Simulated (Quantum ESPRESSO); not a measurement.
# Neighbours in Sr, shell by shell

Strontium (Sr), cubic, space group Fm3̄m (No. 225); a = 5.904 Å. The picture shows the structure after relaxing cell and atoms with PBEsol in Quantum ESPRESSO.

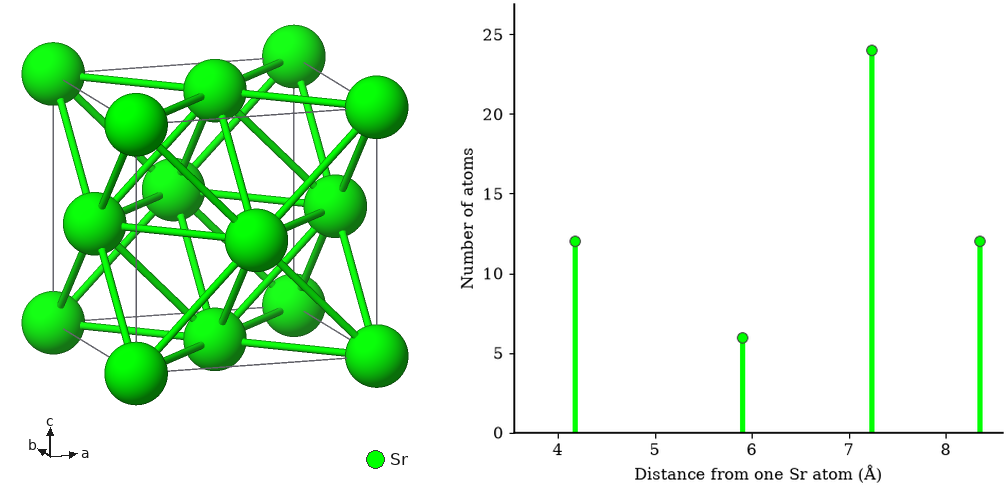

Counting outward from one Sr, the atoms come in shells: 12 Sr at 4.17 Å, 6 Sr at 5.90 Å, 24 Sr at 7.23 Å and 12 Sr at 8.35 Å. Twelve nearest neighbours, six at √2 and 24 at √3 times their distance mark a face-centred cubic lattice. A pair distribution function has its peaks at these distances, each broadened by the atoms' motion.

| distance (Å) | element | atoms |
| --- | --- | --- |
| 4.175 | Sr | 12 |
| 5.904 | Sr | 6 |
| 7.231 | Sr | 24 |
| 8.349 | Sr | 12 |

Cost of the run (Quantum ESPRESSO's pw.x, cell relaxation, PBEsol, Sr, 1 atom, k-mesh 8×8×8, cutoff 925.2 eV): 34 s of wall time on 4 MPI ranks of Arm Neoverse V1, shared host.

[This study's Quantum ESPRESSO runs used version 7.5.]
